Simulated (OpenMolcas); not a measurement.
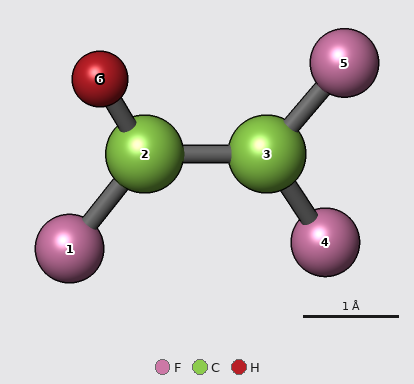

The input geometry (ball-and-stick view, seen at a tilt; atoms are numbered from 1 in the order of the input). Bond lengths as drawn: C–C 1.32 Å, C–F 1.31 to 1.33 Å and C–H 1.08 Å.

Single-point calculation, with input and output: C2HF3 (charge +1) (part 1 of 2)

C2HF3, charge +1, multiplicity 2, computed with PBE0/def2-SVPD, UKS (OpenMolcas 26.06).

The geometry is that of the parent species in another charge or spin state. The geometry comes from this level: PBE0-D4/def2-TZVP.

### The input
```
* C2HF3 Kohn-Sham DFT

&GATEWAY
 BasLib = $CurrDir
 BasisSet
 F.def2-SVPD....
 F1 -0.886000 -0.775600 1.311900 angstrom
 F4 0.577800 -1.334100 -0.955300 angstrom
 F5 0.885500 0.787000 -1.303100 angstrom
 End of Basis
 BasisSet
 C.def2-SVPD....
 C2 -0.353300 0.181600 0.553600 angstrom
 C3 0.342700 -0.121300 -0.526600 angstrom
 End of Basis
 BasisSet
 H.def2-SVPD....
 H6 -0.524600 1.198400 0.873400 angstrom
 End of Basis

&SEWARD
 GridInput
 Grid=UltraFine
 End of Grid

&SCF
 UHF
 Charge = 1
 Spin = 2
 KSDFT = PBE0
 Thresholds = 1e-10 1e-07 1e-07 1e-05
 PrOrbitals = 1 1
```

Run on 1 thread of Arm Neoverse V1, 24 GiB of memory available, shared host.

Command:
```bash
export MOLCAS_MEM=1860
pymolcas mol.input > mol.log
```

### Output
```
--- Start Module: gateway ---

                                              &GATEWAY

                       available to each process: 1.9 GB of memory, 1 thread

 Basis Set     1 Label: F.DEF2-SVPD....
 Basis set is read from library:.
 basistype.tbl is not found

 Basis Set     2 Label: C.DEF2-SVPD....
 Basis set is read from library:.
 basistype.tbl is not found

 Basis Set     3 Label: H.DEF2-SVPD....
 Basis set is read from library:.
 basistype.tbl is not found

++    Symmetry information:
      ---------------------

                    Character Table for C1

                             E
                    a        1  x, y, xy, Rz, z, xz, Ry, yz, Rx, I
--

++    Basis set information:
      ----------------------

      Basis set label: F.DEF2-SVPD.........

      Electronic valence basis set:
      ------------------
      Associated Effective Charge   9.000000 au
      Associated Actual Charge      9.000000 au
      Nuclear Model: Point charge

      Shell  nPrim  nBasis  Cartesian Spherical Contaminant
         s       8       4        X
         p       5       3        X
         d       2       2                 X

      Basis set label: C.DEF2-SVPD.........

      Electronic valence basis set:
      ------------------
      Associated Effective Charge   6.000000 au
      Associated Actual Charge      6.000000 au
      Nuclear Model: Point charge

      Shell  nPrim  nBasis  Cartesian Spherical Contaminant
         s       8       4        X
         p       4       2        X
         d       2       2                 X

      Basis set label: H.DEF2-SVPD.........

      Electronic valence basis set:
      ------------------
      Associated Effective Charge   1.000000 au
      Associated Actual Charge      1.000000 au
      Nuclear Model: Point charge

      Shell  nPrim  nBasis  Cartesian Spherical Contaminant
         s       4       2        X
         p       2       2        X
--

++    Molecular structure info:
      -------------------------

                    ************************************************
                    **** Cartesian Coordinates / bohr, angstrom ****
                    ************************************************

     Center  Label                x              y              z                     x              y              z
        1      F1              -1.674297      -1.465672       2.479132             -0.886000      -0.775600       1.311900
        2      F4               1.091884      -2.521084      -1.805255              0.577800      -1.334100      -0.955300
        3      F5               1.673352       1.487214      -2.462502              0.885500       0.787000      -1.303100
        4      C2              -0.667640       0.343174       1.046152             -0.353300       0.181600       0.553600
        5      C3               0.647609      -0.229224      -0.995130              0.342700      -0.121300      -0.526600
        6      H6              -0.991350       2.264648       1.650487             -0.524600       1.198400       0.873400

                    ***************************************
                    *    InterNuclear Distances / bohr    *
                    ***************************************

               1 F1            2 F4            3 F5            4 C2            5 C3            6 H6
    1 F1       0.000000
    2 F4       5.207843        0.000000
    3 F5       6.659282        4.103234        0.000000
    4 C2       2.517680        4.407995        4.370324        0.000000
    5 C3       4.357814        2.471094        2.480220        2.494865        0.000000
    6 H6       3.881797        6.259812        4.962028        2.040115        3.988091        0.000000

                    *******************************************
                    *    InterNuclear Distances / angstrom    *
                    *******************************************

               1 F1            2 F4            3 F5            4 C2            5 C3            6 H6
    1 F1       0.000000
    2 F4       2.755872        0.000000
    3 F5       3.523940        2.171338        0.000000
    4 C2       1.332299        2.332611        2.312676        0.000000
    5 C3       2.306056        1.307647        1.312476        1.320226        0.000000
    6 H6       2.054159        3.312550        2.625792        1.079582        2.110407        0.000000

                    **************************************
                    *    Valence Bond Angles / degree    *
                    **************************************
                          Atom centers                 Phi
                      1 F1       4 C2       5 C3       120.77
                      1 F1       4 C2       6 H6       116.40
                      5 C3       4 C2       6 H6       122.83
                      2 F4       5 C3       3 F5       111.93
                      2 F4       5 C3       4 C2       125.16
                      3 F5       5 C3       4 C2       122.91

           ***************************************************************
           *              Valence Dihedral Angles / degree               *
           ***************************************************************
                    Atom centers                       Phi1     Phi2     Theta
           1 F1       4 C2       5 C3       2 F4        120.77   125.16    -0.00
           1 F1       4 C2       5 C3       3 F5        120.77   122.91  -180.00
           2 F4       5 C3       4 C2       6 H6        125.16   122.83  -179.99
           3 F5       5 C3       4 C2       6 H6        122.91   122.83     0.01
--

            Nuclear Potential Energy            173.97393467 au

--- Stop Module: gateway /rc=_RC_ALL_IS_WELL_ ---

--- Start Module: seward ---

                                              &SEWARD

                       available to each process: 1.9 GB of memory, 1 thread

               SEWARD will generate:
                  Multipole Moment integrals up to order  2
                  Kinetic Energy integrals
                  Nuclear Attraction integrals (point charge)
                  One-Electron Hamiltonian integrals
                  Velocity integrals
                  Orbital angular momentum around (  0.2376  -0.5346  -0.3866 )
                  Velocity quadrupole around (  0.2376  -0.5346  -0.3866 )
                  Two-Electron Repulsion integrals

                   Integrals are discarded if absolute value <: 1.00E-14
                   Integral cutoff threshold is set to       <: 1.00E-16

            Nuclear Potential Energy            173.97393467 au

      Basis set specifications :
      Symmetry species         a
      Basis functions          117

--- Stop Module: seward /rc=_RC_ALL_IS_WELL_ ---
--- Module seward spent 5 seconds ---

--- Start Module: scf ---

                                                &SCF

                       available to each process: 1.9 GB of memory, 1 thread

++    Input section:
      --------------

      Header of the integral files:

      Cartesian coordinates in angstrom:
      -----------------------------------------------------
      No.  Label        X            Y            Z
      -----------------------------------------------------
       1   F1        -0.88600000  -0.77560000   1.31190000
       2   F4         0.57780000  -1.33410000  -0.95530000
       3   F5         0.88550000   0.78700000  -1.30310000
       4   C2        -0.35330000   0.18160000   0.55360000
       5   C3         0.34270000  -0.12130000  -0.52660000
       6   H6        -0.52460000   1.19840000   0.87340000
      -----------------------------------------------------
      Nuclear repulsion energy =  173.97393467
--

++    Orbital specifications:
      -----------------------

      Symmetry species               1
                                     a
      Frozen orbitals                0
      Start temperature = 0.500
      End temperature   = 0.010
      Temperature Factor= 0.460
      Deleted orbitals               0
      Total number of orbitals     117
      Number of basis functions    117
--

      Molecular charge                           1.000

      Numerical integration parameters
      --------------------------------
      Radial quadrature type:                         MHL
      Size of radial grid:                            99
      Lebedev angular grid:                           41
      Angular grid pruned with the crowding factor:  1.00E+10
                                 and fading factor:  1.00E+01
      Screening threshold for integral computation:   1.00E-11
      Radial quadrature accuracy:                     1.00E-25
      Maximum batch size:                             128
      AO values are stored on disk
      The same grid will be used for all iterations.

      DFT functional specifications
      -----------------------------
      Using Libxc version: 6.2.2
      Please cite the following reference:
      S. Lehtola, C. Steigemann, M. J.T. Oliveira, and M. A.L. Marques.,  SoftwareX 7, 1–5 (2018) doi:10.1016/j.softx.2017.11.002

      * PBEH (PBE0)

++    Optimization specifications:
      ----------------------------

      SCF Algorithm: Conventional USCF
      D(i)-D(i-1) density differences are used
      Number of density matrices in core                 5
      Maximum number of NDDO SCF iterations            400
      Maximum number of HF SCF iterations              400
      Threshold for SCF energy change             1.00E-10
      Threshold for density matrix                1.00E-07
      Threshold for Fock matrix                   1.00E-07
      Threshold for linear dependence             1.00E-09
      Threshold at which DIIS is turned on        1.50E-01
      Maximum depth in the DIIS procedure                5
      Maximum depth in the BFGS Hessian update          30
      Threshold at which QNR/C2DIIS is turned on  7.50E-02
      Threshold for Norm(delta) (QNR/C2DIIS)      1.00E-05
      All orbitals punched on: UHFORB
--

      Input vectors read from INPORB
      Orbital file label: *Guess orbitals

++ Convergence information
                               UHF PBE0       iterations: Energy and convergence statistics

Iter     Tot. PBE0       One-elec.       Two-elec.     Energy      Max Dij or  Max Fij      DNorm      TNorm      AccCon     Time
         Energy          Energy          Energy        Change      Delta Norm                                                in Sec.
   1  -369.444756558  -875.223165657   331.804474425   0.00E+00    1.17E-01*   7.24E-01*    1.18E+01   1.92E+02   None         4.
   2  -368.473658387  -867.369065047   324.921471987   9.71E-01*   1.73E-01*   2.66E-01*    2.14E+02   1.85E+02   EDIIS        3.
   3  -374.439452406  -886.342472668   337.929085589  -5.97E+00*   3.83E-01*   1.79E-01*    8.89E+01   1.93E+02   EDIIS        3.
   4  -374.615374217  -884.071633580   335.482324689  -1.76E-01*   5.11E-01*   1.97E-01*    3.57E+00   1.92E+02   EDIIS        3.
   5  -374.892791383  -883.482034179   334.615308122  -2.77E-01*   1.54E-01*   1.07E-01*    3.35E+00   1.92E+02   EDIIS        3.
   6  -375.236425107  -885.730565950   336.520206169  -3.44E-01*   2.47E-01*   9.81E-02*    1.18E+00   1.92E+02   EDIIS        3.
   7  -375.186252654  -884.092755270   334.932567942   5.02E-02*   8.60E-02*   3.60E-02*    1.15E+00   1.92E+02   EDIIS        3.
   8  -375.269725281  -884.748665386   335.505005431  -8.35E-02*   9.85E-02*   3.42E-02*    2.63E-01   1.92E+02   EDIIS        3.
   9  -375.265828572  -885.082355325   335.842592078   3.90E-03*   1.77E-02*   1.43E-02*    3.20E-01   1.92E+02   EDIIS        3.

       Fermi aufbau procedure completed!
      nOcc(alpha)=   20
      nOcc(beta) =   19
```

Cost: the OpenMolcas run behind this (6 atoms in its input) needed 82 s (wall time) on one thread of Arm Neoverse V1. The machine was shared, so the time is rough.
